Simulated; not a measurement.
Run report: Cl2, geometry relaxation

Cl2, computed with RKS PBE0-D4/def2-TZVP.

Figures and captions count atoms from 1; the log counts them from 0 in places.

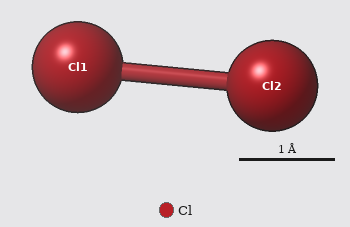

Fig. 1: The structure as given in the input (ball-and-stick view, seen at an oblique angle; atoms are numbered from 1 in the order of the input). Bond lengths as drawn: Cl–Cl 2.06 Å.

Input
```yaml
crystal:
  periodic: [false, false, false]
  atoms:
    - {symbol: Cl, position_ang: [-0.284238, -0.047334, -3.501745]}
    - {symbol: Cl, position_ang: [0.136600, 0.104137, -1.487891]}
basis:
  gaussian: {orbitals: def2-TZVP}
hamiltonian: {xc: pbe0, dispersion: d4}
relax: {f_tol: 0.005, max_steps: 200}
```

Run on 4 threads of Intel Xeon, 31 GiB of memory available, shared host.

Command:
```bash
dft run in.yaml --threads 4 --pin off --events-out ev --progress --plain --max-ram 9574MiB
```

Output
```
Functional definition: PBE0
  name "PBE0"
  cite "Adamo & Barone, J. Chem. Phys. 110, 6158 (1999) doi:10.1063/1.478522"
  cite "Perdew, Burke & Ernzerhof, Phys. Rev. Lett. 77, 3865 (1996) doi:10.1103/PhysRevLett.77.3865"
  parent pbe
  parameter a = 0.25
  parameter kappa = 0.804
  parameter beta = 0.06672455060314922
  exchange = (1 - a)*pbe_x(kappa = kappa, mu = beta*pi^2/3) + a*exact_x
  correlation = pbe_c(beta = beta)
536 factors; their error is unknown
mean field evaluation 1: about -25036.6602 eV, gradient 7.7e0 eV
mean field evaluation 2: about -25036.7328 eV, gradient 4.2e0 eV
mean field evaluation 4: about -25036.7685 eV, gradient 2.2e-1 eV
mean field evaluation 8: about -25036.8462 eV, gradient 1.9e-3 eV
mean field -25036.84622041 eV, -920.0871280162 hartree, gradient 2.7e-6 eV, S^2 0.000000; 0 other end points of the search recorded, 0 dependent functions left out
the calculation of the forces begins
reference -25036.84623970 eV, -920.0871287252 hartree; 17, 17 occupied and 57, 57 virtual orbitals, 536 factors
relax step   1: F+E_penalty+E_count = -25036.87114892 eV  Δ(F+E_penalty+E_count) = +0.000e0 eV  max|allowed force component| = 1.405e0 eV/Å  Δτ_max = 0.0000 Å  (24 SCF iters, accepted)
these checks for a lower state are left out or cut short: starts, cluster_reference, orbital_swaps, neighbouring_geometries, increment
536 factors; their error is unknown
mean field evaluation 16: about -25036.9076 eV, gradient 1.0e-1 eV
mean field -25036.90760639 eV, -920.0893839092 hartree, gradient 7.3e-5 eV, S^2 0.000000; 0 other end points of the search recorded, 0 dependent functions left out
the calculation of the forces begins
reference -25036.90762555 eV, -920.0893846135 hartree; 17, 17 occupied and 57, 57 virtual orbitals, 536 factors
relax step   2: F+E_penalty+E_count = -25036.93259679 eV  Δ(F+E_penalty+E_count) = -6.145e-2 eV  max|allowed force component| = 9.254e-2 eV/Å  Δτ_max = 0.0380 Å  (23 SCF iters, accepted)
these checks for a lower state are left out or cut short: starts, cluster_reference, orbital_swaps, neighbouring_geometries, increment
536 factors; their error is unknown
mean field -25036.90781064 eV, -920.0893914152 hartree, gradient 8.2e-5 eV, S^2 0.000000; 0 other end points of the search recorded, 0 dependent functions left out
the calculation of the forces begins
reference -25036.90782979 eV, -920.0893921192 hartree; 17, 17 occupied and 57, 57 virtual orbitals, 536 factors
relax step   3: F+E_penalty+E_count = -25036.93280471 eV  Δ(F+E_penalty+E_count) = -2.079e-4 eV  max|allowed force component| = 1.237e-2 eV/Å  Δτ_max = 0.0025 Å  (25 SCF iters, accepted)
these checks for a lower state are left out or cut short: starts, cluster_reference, orbital_swaps, neighbouring_geometries, increment
536 factors; their error is unknown
mean field -25036.90781438 eV, -920.0893915529 hartree, gradient 1.5e-5 eV, S^2 0.000000; 0 other end points of the search recorded, 0 dependent functions left out
the calculation of the forces begins
reference -25036.90783354 eV, -920.0893922569 hartree; 17, 17 occupied and 57, 57 virtual orbitals, 536 factors
relax step   4: F+E_penalty+E_count = -25036.93280787 eV  Δ(F+E_penalty+E_count) = -3.153e-6 eV  max|allowed force component| = 4.826e-3 eV/Å  Δτ_max = 0.0004 Å  (18 SCF iters, accepted)
536 factors; their error is unknown
mean field evaluation 32: about -25036.9078 eV, gradient 1.5e-5 eV
```

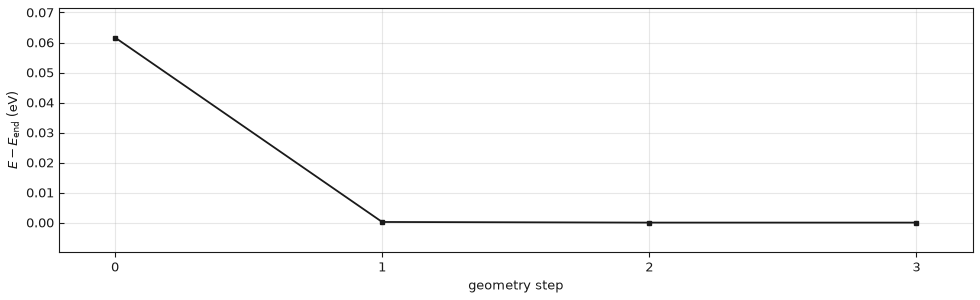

Fig. 2: Progress of the relaxation, step by step (the first geometry is step 0 here and step 1 in the log).

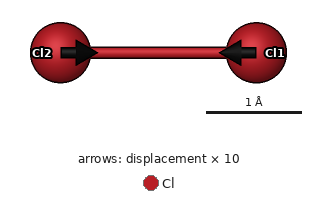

Fig. 3: The starting structure with the displacements as black arrows, magnified 10 times (ball-and-stick view, seen at a tilt). The two geometries are laid on each other by the best rigid fit. After 3 geometry steps the energy has fallen by 0.062 eV. Largest force component: 1.4 eV/Å at the start, 0.0048 eV/Å at the end. The largest moves after the best rigid fit, 0.040 Å, are those of Cl1 and Cl2. Among the contacts that change: Cl1–Cl2 2.063 → 1.983 Å. (Atoms are counted from 1 in the order of the input.)

```
mean field -25036.90781438 eV, -920.0893915529 hartree, gradient 1.5e-5 eV, S^2 0.000000; 1 other end points of the search recorded, 0 dependent functions left out
the calculation of the forces begins
reference -25036.90783354 eV, -920.0893922569 hartree; 17, 17 occupied and 57, 57 virtual orbitals, 536 factors
Total energy: -25036.93282702 eV, -920.0903107505 hartree
Atom 0 at    -0.276049    -0.044386    -3.462556 Å, force     0.001008     0.000363     0.004826 eV/Å
Atom 1 at     0.128411     0.101189    -1.527080 Å, force    -0.001008    -0.000363    -0.004826 eV/Å
Dipole moment:    -0.000000     0.000000    -0.000000 e Å
```

Trajectory as extended XYZ (Å, eV, eV/Å), 4 frames, from step=1 to step=4
```
2
Properties=species:S:1:pos:R:3:forces:R:3 step=1 energy=-25036.87115
Cl   -0.2842   -0.0473   -3.5017    0.2935   0.1056   1.4046
Cl    0.1366    0.1041   -1.4879   -0.2935  -0.1056  -1.4046
2
Properties=species:S:1:pos:R:3:forces:R:3 step=2 energy=-25036.93260
Cl   -0.2765   -0.0445   -3.4646    0.0193   0.0070   0.0925
Cl    0.1288    0.1013   -1.5250   -0.0193  -0.0070  -0.0925
2
Properties=species:S:1:pos:R:3:forces:R:3 step=3 energy=-25036.93281
Cl   -0.2760   -0.0444   -3.4622   -0.0026  -0.0009  -0.0124
Cl    0.1283    0.1012   -1.5275    0.0026   0.0009   0.0124
2
Properties=species:S:1:pos:R:3:forces:R:3 step=4 energy=-25036.93281
Cl   -0.2760   -0.0444   -3.4626    0.0010   0.0004   0.0048
Cl    0.1284    0.1012   -1.5271   -0.0010  -0.0004  -0.0048
```

Results in brief

```csv
quantity,value
outcome,converged
total energy,−25036.9328 eV
mean-field energy,−25036.9078 eV
dispersion energy,−0.0250 eV
SCF solution under orbital rotations,stable
largest force (length of the vector) at the end,0.005 eV/Å
dipole moment,0.00 D
wall time,0.95 s (CPU time 2.7 s)
peak memory,0.41 GiB
```
